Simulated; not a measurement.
**WSi (quintet): PBE, BLYP, r2SCAN, B97M-V, PBE0, B3LYP over vertical spin and charge gaps, def2-QZVPP**

Aim: run WSi (quintet) with these functionals over vertical spin and charge gaps, and hold them against the top wave-function level at the same points.

Computed with an electronic-structure code, Gaussian basis. Level: def2-QZVPP, all electrons in the functionals.

The runs, in order: PBE, BLYP, r2SCAN, B97M-V, PBE0, B3LYP, at charge 0, quintet; charge 0, triplet; charge 0, septet; charge 1, quartet; charge 1, sextet.

## 1. The geometry

The geometry is a PBE0/def2-TZVP stationary point (not a proven minimum). No spin-orbit coupling is included. Elements past krypton take def2 core potentials.

2 atoms, charge 0, spin multiplicity 5.

Atoms are counted from 1 here; the program's logs count them from 0.

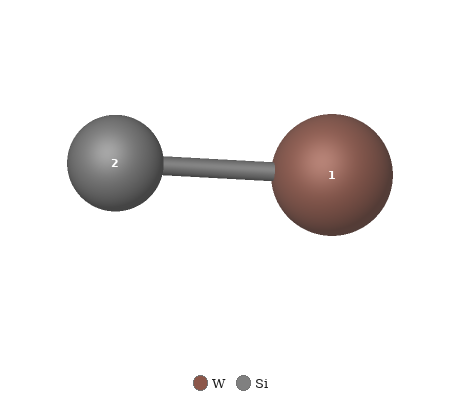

The geometry (tungsten brown, silicon grey); atoms are numbered from 1 in the order of the file.

No dispersion term is added; B97M-V holds VV10 nonlocal correlation. B3LYP takes the VWN-RPA correlation.

The geometry shown and the zero of energy belong to the point charge 0, quintet. The yardstick, UCCSD(T), and other wave-function levels (R restricted, U unrestricted, valence and pair active spaces) come from earlier runs.

## 2. PBE, charge 0, quintet

The input, in.yaml:

```yaml
crystal:
  periodic: [false, false, false]
  atoms:
    - {symbol: W, position_ang: [0.000000, 0.000000, 0.000000]}
    - {symbol: Si, position_ang: [0.000000, 0.000000, 2.328000]}
basis:
  gaussian: {orbitals: "def2-QZVPP.json"}
magnetization: {spin_polarized: true, initial_magnetization: 4}
hamiltonian: {xc: {name: PBE}}
output: {orbitals: {seedname: orbitals}}
```

Launch:

```console
dft run in.yaml --threads 2 --pin off --events-out ev --progress --plain --max-ram 24576MiB --backend cuda --devices 0, --max-vram 18GiB
```

The program printed, shortened:

```text
Functional definition: PBE
  name "PBE"
  cite "Perdew, Burke & Ernzerhof, Phys. Rev. Lett. 77, 3865 (1996) doi:10.1103/PhysRevLett.77.3865"
  parent pbe
[...]
772 factors; their error is unknown
[...]
mean field -9696.13138975 eV, -356.3262562994 hartree, gradient 1.7e-5 eV, S^2 6.164483; 12 other end points of the search recorded, 0 dependent functions left out
reference -9696.13142297 eV, -356.3262575201 hartree; 16, 12 occupied and 135, 139 virtual orbitals, 772 factors
Total energy: -9696.13142297 eV, -356.3262575201 hartree
```

Run time: 14 s. Hardware: 1 × H100 (card shared with other runs) with 2 threads of AMD EPYC 7R13, shared host; peak host memory 0.8 GiB.

From the report: ⟨S²⟩ of the determinant 6.164 (pure quintet: 6.00).

## 3. PBE, charge 0, triplet

Edit in.yaml of step 2 so:

```diff
@@ -7,3 +7,3 @@
   gaussian: {orbitals: "def2-QZVPP.json"}
-magnetization: {spin_polarized: true, initial_magnetization: 4}
+magnetization: {spin_polarized: true, initial_magnetization: 2}
 hamiltonian: {xc: {name: PBE}}
```

Same command.

The program printed, shortened:

```text
Functional definition: PBE
  name "PBE"
  cite "Perdew, Burke & Ernzerhof, Phys. Rev. Lett. 77, 3865 (1996) doi:10.1103/PhysRevLett.77.3865"
  parent pbe
[...]
772 factors; their error is unknown
[...]
mean field -9695.81611375 eV, -356.3146701201 hartree, gradient 2.1e-6 eV, S^2 2.503696; 19 other end points of the search recorded, 0 dependent functions left out
reference -9695.81614598 eV, -356.3146713044 hartree; 15, 13 occupied and 136, 138 virtual orbitals, 772 factors
Total energy: -9695.81614598 eV, -356.3146713044 hartree
```

Run time: 14 s. Hardware: 1 × H100 (card shared with other runs) with 2 threads of AMD EPYC 7R13, shared host; peak host memory 0.85 GiB.

From the report: ⟨S²⟩ of the determinant 2.504 (pure triplet: 2.00). The determinant is far from a pure spin state, so its energy mixes those of several spin states (harmless only where they are near-degenerate, as at dissociation).

From charge 0, quintet: +30.4 kJ/mol.

## 4. PBE, charge 0, septet

Edit in.yaml of step 3 so:

```diff
@@ -7,3 +7,3 @@
   gaussian: {orbitals: "def2-QZVPP.json"}
-magnetization: {spin_polarized: true, initial_magnetization: 2}
+magnetization: {spin_polarized: true, initial_magnetization: 6}
 hamiltonian: {xc: {name: PBE}}
```

Launched as before.

The program printed, shortened:

```text
Functional definition: PBE
  name "PBE"
  cite "Perdew, Burke & Ernzerhof, Phys. Rev. Lett. 77, 3865 (1996) doi:10.1103/PhysRevLett.77.3865"
  parent pbe
[...]
772 factors; their error is unknown
[...]
mean field -9694.98742752 eV, -356.2842164628 hartree, gradient 8.6e-6 eV, S^2 12.020064; 14 other end points of the search recorded, 0 dependent functions left out
reference -9694.98746148 eV, -356.2842177108 hartree; 17, 11 occupied and 134, 140 virtual orbitals, 772 factors
Total energy: -9694.98746148 eV, -356.2842177108 hartree
```

Run time: 13 s. Hardware: 1 × H100 (card shared with other runs) with 2 threads of AMD EPYC 7R13, shared host; peak host memory 0.8 GiB.

From the report: ⟨S²⟩ of the determinant 12.020 (pure septet: 12.00).

From charge 0, quintet: +110.4 kJ/mol.

## 5. PBE, charge 1, quartet

Edit in.yaml of step 4 so:

```diff
@@ -7,3 +7,4 @@
   gaussian: {orbitals: "def2-QZVPP.json"}
-magnetization: {spin_polarized: true, initial_magnetization: 6}
+total_charge: 1
+magnetization: {spin_polarized: true, initial_magnetization: 3}
 hamiltonian: {xc: {name: PBE}}
```

The command is unchanged.

The program printed, shortened:

```text
Functional definition: PBE
  name "PBE"
  cite "Perdew, Burke & Ernzerhof, Phys. Rev. Lett. 77, 3865 (1996) doi:10.1103/PhysRevLett.77.3865"
  parent pbe
[...]
772 factors; their error is unknown
[...]
mean field -9688.25848224 eV, -356.0369322850 hartree, gradient 8.5e-6 eV, S^2 4.225457; 8 other end points of the search recorded, 0 dependent functions left out
reference -9688.25851849 eV, -356.0369336171 hartree; 15, 12 occupied and 136, 139 virtual orbitals, 772 factors
Total energy: -9688.25851849 eV, -356.0369336171 hartree
```

It took 18 s on 1 × H100 (card shared with other runs) with 2 threads of AMD EPYC 7R13, shared host; peak host memory 0.82 GiB.

From the report: ⟨S²⟩ of the determinant 4.225 (pure quartet: 3.75).

From charge 0, quintet: +759.6 kJ/mol.

## 6. PBE, charge 1, sextet

Edit in.yaml of step 5 so:

```diff
@@ -8,3 +8,3 @@
 total_charge: 1
-magnetization: {spin_polarized: true, initial_magnetization: 3}
+magnetization: {spin_polarized: true, initial_magnetization: 5}
 hamiltonian: {xc: {name: PBE}}
```

Same command.

The program printed, shortened:

```text
Functional definition: PBE
  name "PBE"
  cite "Perdew, Burke & Ernzerhof, Phys. Rev. Lett. 77, 3865 (1996) doi:10.1103/PhysRevLett.77.3865"
  parent pbe
[...]
772 factors; their error is unknown
[...]
mean field -9688.76319149 eV, -356.0554800078 hartree, gradient 1.2e-5 eV, S^2 8.764197; 8 other end points of the search recorded, 0 dependent functions left out
reference -9688.76323004 eV, -356.0554814244 hartree; 16, 11 occupied and 135, 140 virtual orbitals, 772 factors
Total energy: -9688.76323004 eV, -356.0554814244 hartree
```

Run time: 7 s. Hardware: 1 × H100 (card shared with other runs) with 2 threads of AMD EPYC 7R13, shared host; peak host memory 0.82 GiB.

From the report: ⟨S²⟩ of the determinant 8.764 (pure sextet: 8.75).

From charge 0, quintet: +710.9 kJ/mol.

## 7. BLYP, charge 0, quintet

The input, in.yaml:

```yaml
crystal:
  periodic: [false, false, false]
  atoms:
    - {symbol: W, position_ang: [0.000000, 0.000000, 0.000000]}
    - {symbol: Si, position_ang: [0.000000, 0.000000, 2.328000]}
basis:
  gaussian: {orbitals: "def2-QZVPP.json"}
magnetization: {spin_polarized: true, initial_magnetization: 4}
hamiltonian: {xc: {name: BLYP}}
```

Launched as before.

The program printed, shortened:

```text
Functional definition: BLYP
  name "BLYP"
  cite "Becke, Phys. Rev. A 38, 3098 (1988) doi:10.1103/PhysRevA.38.3098"
  cite "Lee, Yang & Parr, Phys. Rev. B 37, 785 (1988) doi:10.1103/PhysRevB.37.785"
[...]
772 factors; their error is unknown
[...]
mean field -9698.78716190 eV, -356.4238541258 hartree, gradient 7.3e-6 eV, S^2 6.100595; 15 other end points of the search recorded, 0 dependent functions left out
reference -9698.78739558 eV, -356.4238627133 hartree; 16, 12 occupied and 135, 139 virtual orbitals, 772 factors
Total energy: -9698.78739558 eV, -356.4238627133 hartree
```

Run time: 13 s. Hardware: 1 × H100 (card shared with other runs) with 2 threads of AMD EPYC 7R13, shared host; peak host memory 0.82 GiB.

From the report: ⟨S²⟩ of the determinant 6.101 (pure quintet: 6.00).

## 8. BLYP, charge 0, triplet

Edit in.yaml of step 7 so:

```diff
@@ -7,3 +7,3 @@
   gaussian: {orbitals: "def2-QZVPP.json"}
-magnetization: {spin_polarized: true, initial_magnetization: 4}
+magnetization: {spin_polarized: true, initial_magnetization: 2}
 hamiltonian: {xc: {name: BLYP}}
```

Launched as before.

The program printed, shortened:

```text
Functional definition: BLYP
  name "BLYP"
  cite "Becke, Phys. Rev. A 38, 3098 (1988) doi:10.1103/PhysRevA.38.3098"
  cite "Lee, Yang & Parr, Phys. Rev. B 37, 785 (1988) doi:10.1103/PhysRevB.37.785"
[...]
772 factors; their error is unknown
[...]
mean field -9698.68728071 eV, -356.4201835596 hartree, gradient 7.7e-6 eV, S^2 2.257273; 23 other end points of the search recorded, 0 dependent functions left out
reference -9698.68751414 eV, -356.4201921380 hartree; 15, 13 occupied and 136, 138 virtual orbitals, 772 factors
Total energy: -9698.68751414 eV, -356.4201921380 hartree
```

Wall time 19 s (1 × H100 (card shared with other runs) with 2 threads of AMD EPYC 7R13, shared host); peak host memory 0.85 GiB.

From the report: ⟨S²⟩ of the determinant 2.257 (pure triplet: 2.00).

From charge 0, quintet: +9.6 kJ/mol.

## 9. BLYP, charge 0, septet

Edit in.yaml of step 8 so:

```diff
@@ -7,3 +7,3 @@
   gaussian: {orbitals: "def2-QZVPP.json"}
-magnetization: {spin_polarized: true, initial_magnetization: 2}
+magnetization: {spin_polarized: true, initial_magnetization: 6}
 hamiltonian: {xc: {name: BLYP}}
```

The command is unchanged.

The program printed, shortened:

```text
Functional definition: BLYP
  name "BLYP"
  cite "Becke, Phys. Rev. A 38, 3098 (1988) doi:10.1103/PhysRevA.38.3098"
  cite "Lee, Yang & Parr, Phys. Rev. B 37, 785 (1988) doi:10.1103/PhysRevB.37.785"
[...]
772 factors; their error is unknown
[...]
mean field -9697.45873221 eV, -356.3750352350 hartree, gradient 2.3e-5 eV, S^2 12.010430; 14 other end points of the search recorded, 0 dependent functions left out
reference -9697.45896378 eV, -356.3750437451 hartree; 17, 11 occupied and 134, 140 virtual orbitals, 772 factors
Total energy: -9697.45896378 eV, -356.3750437451 hartree
```

It took 5.5 s on 1 × H100 (card shared with other runs) with 2 threads of AMD EPYC 7R13, shared host; peak host memory 0.81 GiB.

From the report: ⟨S²⟩ of the determinant 12.010 (pure septet: 12.00).

From charge 0, quintet: +128.2 kJ/mol.

## 10. BLYP, charge 1, quartet

Edit in.yaml of step 9 so:

```diff
@@ -7,3 +7,4 @@
   gaussian: {orbitals: "def2-QZVPP.json"}
-magnetization: {spin_polarized: true, initial_magnetization: 6}
+total_charge: 1
+magnetization: {spin_polarized: true, initial_magnetization: 3}
 hamiltonian: {xc: {name: BLYP}}
```

Same command.

The program printed, shortened:

```text
Functional definition: BLYP
  name "BLYP"
  cite "Becke, Phys. Rev. A 38, 3098 (1988) doi:10.1103/PhysRevA.38.3098"
  cite "Lee, Yang & Parr, Phys. Rev. B 37, 785 (1988) doi:10.1103/PhysRevB.37.785"
[...]
772 factors; their error is unknown
[...]
mean field -9691.20357278 eV, -356.1451623660 hartree, gradient 3.6e-6 eV, S^2 4.148406; 10 other end points of the search recorded, 0 dependent functions left out
reference -9691.20382697 eV, -356.1451717074 hartree; 15, 12 occupied and 136, 139 virtual orbitals, 772 factors
Total energy: -9691.20382697 eV, -356.1451717074 hartree
```

It took 16 s on 1 × H100 (card shared with other runs) with 2 threads of AMD EPYC 7R13, shared host; peak host memory 0.85 GiB.

From the report: ⟨S²⟩ of the determinant 4.148 (pure quartet: 3.75).

From charge 0, quintet: +731.7 kJ/mol.

## 11. BLYP, charge 1, sextet

Edit in.yaml of step 10 so:

```diff
@@ -8,3 +8,3 @@
 total_charge: 1
-magnetization: {spin_polarized: true, initial_magnetization: 3}
+magnetization: {spin_polarized: true, initial_magnetization: 5}
 hamiltonian: {xc: {name: BLYP}}
```

The command is unchanged.

The program printed, shortened:

```text
Functional definition: BLYP
  name "BLYP"
  cite "Becke, Phys. Rev. A 38, 3098 (1988) doi:10.1103/PhysRevA.38.3098"
  cite "Lee, Yang & Parr, Phys. Rev. B 37, 785 (1988) doi:10.1103/PhysRevB.37.785"
[...]
772 factors; their error is unknown
[...]
mean field -9691.48118937 eV, -356.1553645874 hartree, gradient 1.6e-5 eV, S^2 8.757815; 8 other end points of the search recorded, 0 dependent functions left out
reference -9691.48144575 eV, -356.1553740094 hartree; 16, 11 occupied and 135, 140 virtual orbitals, 772 factors
Total energy: -9691.48144575 eV, -356.1553740094 hartree
```

Wall time 9.5 s (1 × H100 (card shared with other runs) with 2 threads of AMD EPYC 7R13, shared host); peak host memory 0.81 GiB.

From the report: ⟨S²⟩ of the determinant 8.758 (pure sextet: 8.75).

From charge 0, quintet: +704.9 kJ/mol.

## 12. r2SCAN, charge 0, quintet

The input, in.yaml:

```yaml
crystal:
  periodic: [false, false, false]
  atoms:
    - {symbol: W, position_ang: [0.000000, 0.000000, 0.000000]}
    - {symbol: Si, position_ang: [0.000000, 0.000000, 2.328000]}
basis:
  gaussian: {orbitals: "def2-QZVPP.json"}
magnetization: {spin_polarized: true, initial_magnetization: 4}
hamiltonian: {xc: {name: r2SCAN}}
```

Launched as before.

The program printed, shortened:

```text
Functional definition: r2SCAN
  name "r2SCAN"
  cite "Furness, Kaplan, Ning, Perdew & Sun, J. Phys. Chem. Lett. 11, 8208 (2020) doi:10.1021/acs.jpclett.0c02405"
  cite "Furness, Kaplan, Ning, Perdew & Sun, J. Phys. Chem. Lett. 11, 9248 (2020) doi:10.1021/acs.jpclett.0c03077"
  parent r2scan
[...]
772 factors; their error is unknown
[...]
mean field -9699.24103268 eV, -356.4405335691 hartree, gradient 1.8e-6 eV, S^2 6.364653; 13 other end points of the search recorded, 0 dependent functions left out
reference -9699.24105115 eV, -356.4405342481 hartree; 16, 12 occupied and 135, 139 virtual orbitals, 772 factors
Total energy: -9699.24105115 eV, -356.4405342481 hartree
```

It took 9.5 s on 1 × H100 (card shared with other runs) with 2 threads of AMD EPYC 7R13, shared host; peak host memory 0.86 GiB.

From the report: ⟨S²⟩ of the determinant 6.365 (pure quintet: 6.00).

## 13. r2SCAN, charge 0, triplet

Edit in.yaml of step 12 so:

```diff
@@ -7,3 +7,3 @@
   gaussian: {orbitals: "def2-QZVPP.json"}
-magnetization: {spin_polarized: true, initial_magnetization: 4}
+magnetization: {spin_polarized: true, initial_magnetization: 2}
 hamiltonian: {xc: {name: r2SCAN}}
```

Same command.

The program printed, shortened:

```text
Functional definition: r2SCAN
  name "r2SCAN"
  cite "Furness, Kaplan, Ning, Perdew & Sun, J. Phys. Chem. Lett. 11, 8208 (2020) doi:10.1021/acs.jpclett.0c02405"
  cite "Furness, Kaplan, Ning, Perdew & Sun, J. Phys. Chem. Lett. 11, 9248 (2020) doi:10.1021/acs.jpclett.0c03077"
  parent r2scan
[...]
772 factors; their error is unknown
[...]
mean field -9698.80516984 eV, -356.4245159055 hartree, gradient 1.4e-5 eV, S^2 2.917826; 24 other end points of the search recorded, 0 dependent functions left out
reference -9698.80518829 eV, -356.4245165834 hartree; 15, 13 occupied and 136, 138 virtual orbitals, 772 factors
Total energy: -9698.80518829 eV, -356.4245165834 hartree
```

It took 23 s on 1 × H100 (card shared with other runs) with 2 threads of AMD EPYC 7R13, shared host; peak host memory 0.87 GiB.

From the report: ⟨S²⟩ of the determinant 2.918 (pure triplet: 2.00). The determinant is far from a pure spin state, so its energy mixes those of several spin states (harmless only where they are near-degenerate, as at dissociation).

From charge 0, quintet: +42.1 kJ/mol.

## 14. r2SCAN, charge 0, septet

Edit in.yaml of step 13 so:

```diff
@@ -7,3 +7,3 @@
   gaussian: {orbitals: "def2-QZVPP.json"}
-magnetization: {spin_polarized: true, initial_magnetization: 2}
+magnetization: {spin_polarized: true, initial_magnetization: 6}
 hamiltonian: {xc: {name: r2SCAN}}
```

The command is unchanged.

The program printed, shortened:

```text
Functional definition: r2SCAN
  name "r2SCAN"
  cite "Furness, Kaplan, Ning, Perdew & Sun, J. Phys. Chem. Lett. 11, 8208 (2020) doi:10.1021/acs.jpclett.0c02405"
  cite "Furness, Kaplan, Ning, Perdew & Sun, J. Phys. Chem. Lett. 11, 9248 (2020) doi:10.1021/acs.jpclett.0c03077"
  parent r2scan
[...]
772 factors; their error is unknown
[...]
mean field -9698.28946150 eV, -356.4055639735 hartree, gradient 6.2e-6 eV, S^2 12.038560; 13 other end points of the search recorded, 0 dependent functions left out
reference -9698.28947978 eV, -356.4055646453 hartree; 17, 11 occupied and 134, 140 virtual orbitals, 772 factors
Total energy: -9698.28947978 eV, -356.4055646453 hartree
```

It took 7 s on 1 × H100 (card shared with other runs) with 2 threads of AMD EPYC 7R13, shared host; peak host memory 0.86 GiB.

From the report: ⟨S²⟩ of the determinant 12.039 (pure septet: 12.00).

From charge 0, quintet: +91.8 kJ/mol.

## 15. r2SCAN, charge 1, quartet

Edit in.yaml of step 14 so:

```diff
@@ -7,3 +7,4 @@
   gaussian: {orbitals: "def2-QZVPP.json"}
-magnetization: {spin_polarized: true, initial_magnetization: 6}
+total_charge: 1
+magnetization: {spin_polarized: true, initial_magnetization: 3}
 hamiltonian: {xc: {name: r2SCAN}}
```

The command is unchanged.

The program printed, shortened:

```text
Functional definition: r2SCAN
  name "r2SCAN"
  cite "Furness, Kaplan, Ning, Perdew & Sun, J. Phys. Chem. Lett. 11, 8208 (2020) doi:10.1021/acs.jpclett.0c02405"
  cite "Furness, Kaplan, Ning, Perdew & Sun, J. Phys. Chem. Lett. 11, 9248 (2020) doi:10.1021/acs.jpclett.0c03077"
  parent r2scan
[...]
772 factors; their error is unknown
[...]
mean field -9691.38777315 eV, -356.1519316046 hartree, gradient 2.2e-6 eV, S^2 4.397466; 26 other end points of the search recorded, 0 dependent functions left out
reference -9691.38778781 eV, -356.1519321434 hartree; 15, 12 occupied and 136, 139 virtual orbitals, 772 factors
Total energy: -9691.38778781 eV, -356.1519321434 hartree
```

Run time: 33 s. Hardware: 1 × H100 (card shared with other runs) with 2 threads of AMD EPYC 7R13, shared host; peak host memory 0.86 GiB.

From the report: ⟨S²⟩ of the determinant 4.397 (pure quartet: 3.75). The determinant is far from a pure spin state, so its energy mixes those of several spin states (harmless only where they are near-degenerate, as at dissociation).

From charge 0, quintet: +757.7 kJ/mol.

## 16. r2SCAN, charge 1, sextet

Edit in.yaml of step 15 so:

```diff
@@ -8,3 +8,3 @@
 total_charge: 1
-magnetization: {spin_polarized: true, initial_magnetization: 3}
+magnetization: {spin_polarized: true, initial_magnetization: 5}
 hamiltonian: {xc: {name: r2SCAN}}
```

Same command.

The program printed, shortened:

```text
Functional definition: r2SCAN
  name "r2SCAN"
  cite "Furness, Kaplan, Ning, Perdew & Sun, J. Phys. Chem. Lett. 11, 8208 (2020) doi:10.1021/acs.jpclett.0c02405"
  cite "Furness, Kaplan, Ning, Perdew & Sun, J. Phys. Chem. Lett. 11, 9248 (2020) doi:10.1021/acs.jpclett.0c03077"
  parent r2scan
[...]
772 factors; their error is unknown
[...]
mean field -9691.95822413 eV, -356.1728952915 hartree, gradient 5.1e-6 eV, S^2 8.774839; 5 other end points of the search recorded, 0 dependent functions left out
reference -9691.95823880 eV, -356.1728958305 hartree; 16, 11 occupied and 135, 140 virtual orbitals, 772 factors
Total energy: -9691.95823880 eV, -356.1728958305 hartree
```

Run time: 7.5 s. Hardware: 1 × H100 (card shared with other runs) with 2 threads of AMD EPYC 7R13, shared host; peak host memory 0.85 GiB.

From the report: ⟨S²⟩ of the determinant 8.775 (pure sextet: 8.75).

From charge 0, quintet: +702.7 kJ/mol.

## 17. B97M-V, charge 0, quintet

The input, in.yaml:

```yaml
crystal:
  periodic: [false, false, false]
  atoms:
    - {symbol: W, position_ang: [0.000000, 0.000000, 0.000000]}
    - {symbol: Si, position_ang: [0.000000, 0.000000, 2.328000]}
basis:
  gaussian: {orbitals: "def2-QZVPP.json"}
magnetization: {spin_polarized: true, initial_magnetization: 4}
hamiltonian: {xc: {name: B97M-V}}
```

The command is unchanged.

The program printed, shortened:

```text
Functional definition: B97M-V
  name "B97M-V"
  cite "Mardirossian & Head-Gordon, J. Chem. Phys. 142, 074111 (2015) doi:10.1063/1.4907719"
  cite "Becke, J. Chem. Phys. 107, 8554 (1997) doi:10.1063/1.475007"
  cite "Vydrov & Van Voorhis, J. Chem. Phys. 133, 244103 (2010) doi:10.1063/1.3521275"
  # Of w^i u^j: cxij and so on, Table III.
[...]
  gx(w, u) = cx00 + cx01*u + cx02*u^2 + (cx10 + cx11*u)*w
[...]
  gos(w, u) = cos00 + cos01*u + cos03*u^3 + cos10*w + cos32*w^3*u^2
[...]
      + integral(e_c_pw_mod_opposite_spin*gos(b97_w_opposite, b97_u_opposite)) + vv10(b, c)
772 factors; their error is unknown
[...]
mean field -9696.73383331 eV, -356.3483956919 hartree, gradient 1.7e-5 eV, S^2 6.297988; 11 other end points of the search recorded, 0 dependent functions left out
reference -9696.73388148 eV, -356.3483974623 hartree; 16, 12 occupied and 135, 139 virtual orbitals, 772 factors
Total energy: -9696.73388148 eV, -356.3483974623 hartree
```

Wall time 18 s (1 × H100 (card shared with other runs) with 2 threads of AMD EPYC 7R13, shared host); peak host memory 0.95 GiB.

From the report: ⟨S²⟩ of the determinant 6.298 (pure quintet: 6.00).

## 18. B97M-V, charge 0, triplet

Edit in.yaml of step 17 so:

```diff
@@ -7,3 +7,3 @@
   gaussian: {orbitals: "def2-QZVPP.json"}
-magnetization: {spin_polarized: true, initial_magnetization: 4}
+magnetization: {spin_polarized: true, initial_magnetization: 2}
 hamiltonian: {xc: {name: B97M-V}}
```

The command is unchanged.

The program printed, shortened:

```text
Functional definition: B97M-V
  name "B97M-V"
  cite "Mardirossian & Head-Gordon, J. Chem. Phys. 142, 074111 (2015) doi:10.1063/1.4907719"
  cite "Becke, J. Chem. Phys. 107, 8554 (1997) doi:10.1063/1.475007"
  cite "Vydrov & Van Voorhis, J. Chem. Phys. 133, 244103 (2010) doi:10.1063/1.3521275"
  # Of w^i u^j: cxij and so on, Table III.
[...]
  gx(w, u) = cx00 + cx01*u + cx02*u^2 + (cx10 + cx11*u)*w
[...]
  gos(w, u) = cos00 + cos01*u + cos03*u^3 + cos10*w + cos32*w^3*u^2
[...]
      + integral(e_c_pw_mod_opposite_spin*gos(b97_w_opposite, b97_u_opposite)) + vv10(b, c)
772 factors; their error is unknown
[...]
mean field -9696.31788054 eV, -356.3331097094 hartree, gradient 8.6e-6 eV, S^2 2.427818; 9 other end points of the search recorded, 0 dependent functions left out
reference -9696.31792719 eV, -356.3331114239 hartree; 15, 13 occupied and 136, 138 virtual orbitals, 772 factors
Total energy: -9696.31792719 eV, -356.3331114239 hartree
```

Wall time 18 s (1 × H100 (card shared with other runs) with 2 threads of AMD EPYC 7R13, shared host); peak host memory 0.95 GiB.

From the report: ⟨S²⟩ of the determinant 2.428 (pure triplet: 2.00).

From charge 0, quintet: +40.1 kJ/mol.

[end of part 1 of 2]
